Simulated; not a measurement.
# MoSi₂: phonon dispersion

MoSi₂ (space group I4/mmm, No. 139), a = 3.217 Å and c = 7.873 Å. The plot shows phonons computed with PBE from force constants that density-functional perturbation theory gave on 6 × 6 × 6 wavevectors (a plane-wave cutoff of 420 eV and 18 × 18 × 18 k-points), at the computed lattice constants. The density of states is smoothed a little. Dots mark the points of the path between which the lines are smooth curves.

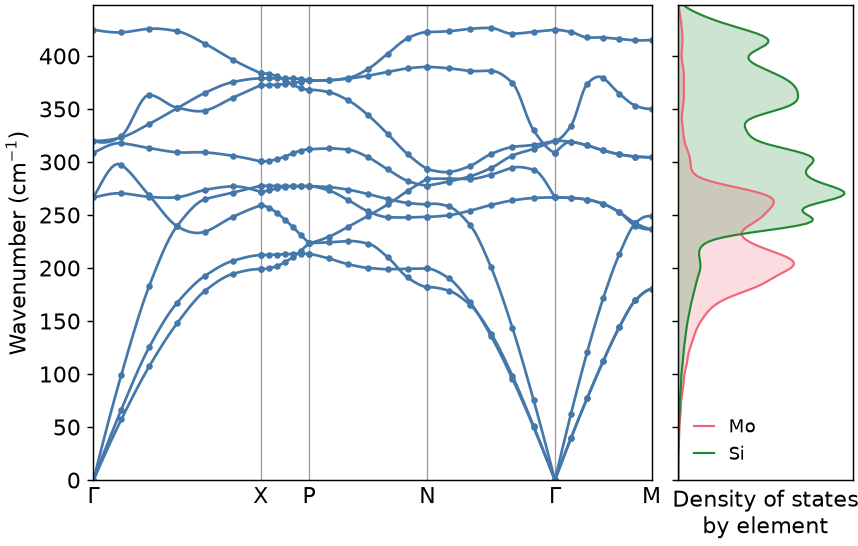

With three atoms in the primitive cell there are nine branches, three of them acoustic. Half of the modes lie below 273 cm⁻¹, and the density of states is highest near 268 cm⁻¹. The zero-point energy comes to 52 meV per atom.

| point | frequencies (cm⁻¹) |
| --- | --- |
| Γ | 0.0 (3×), 267 (2×), 309, 320 (2×), 425 |
| X | 199, 212, 259, 272, 278, 301, 373, 379, 384 |
| P | 214, 224 (2×), 277 (2×), 312, 368, 377 (2×) |
| N | 182, 200, 248, 260, 278, 284, 294, 390, 423 |
| M | 180 (2×), 237 (2×), 249, 305 (2×), 350, 415 |

The run (DFPT phonons and electron-phonon coupling, PBE, Si2Mo, 3 atoms, k-mesh 18×18×18, cutoff 420 eV, q-mesh 6×6×6, dense mesh 24×24×24) took 8.1 min on 1 × NVIDIA GB200 (shared by up to 2 runs) with 16 threads of Arm Neoverse V2, shared host.
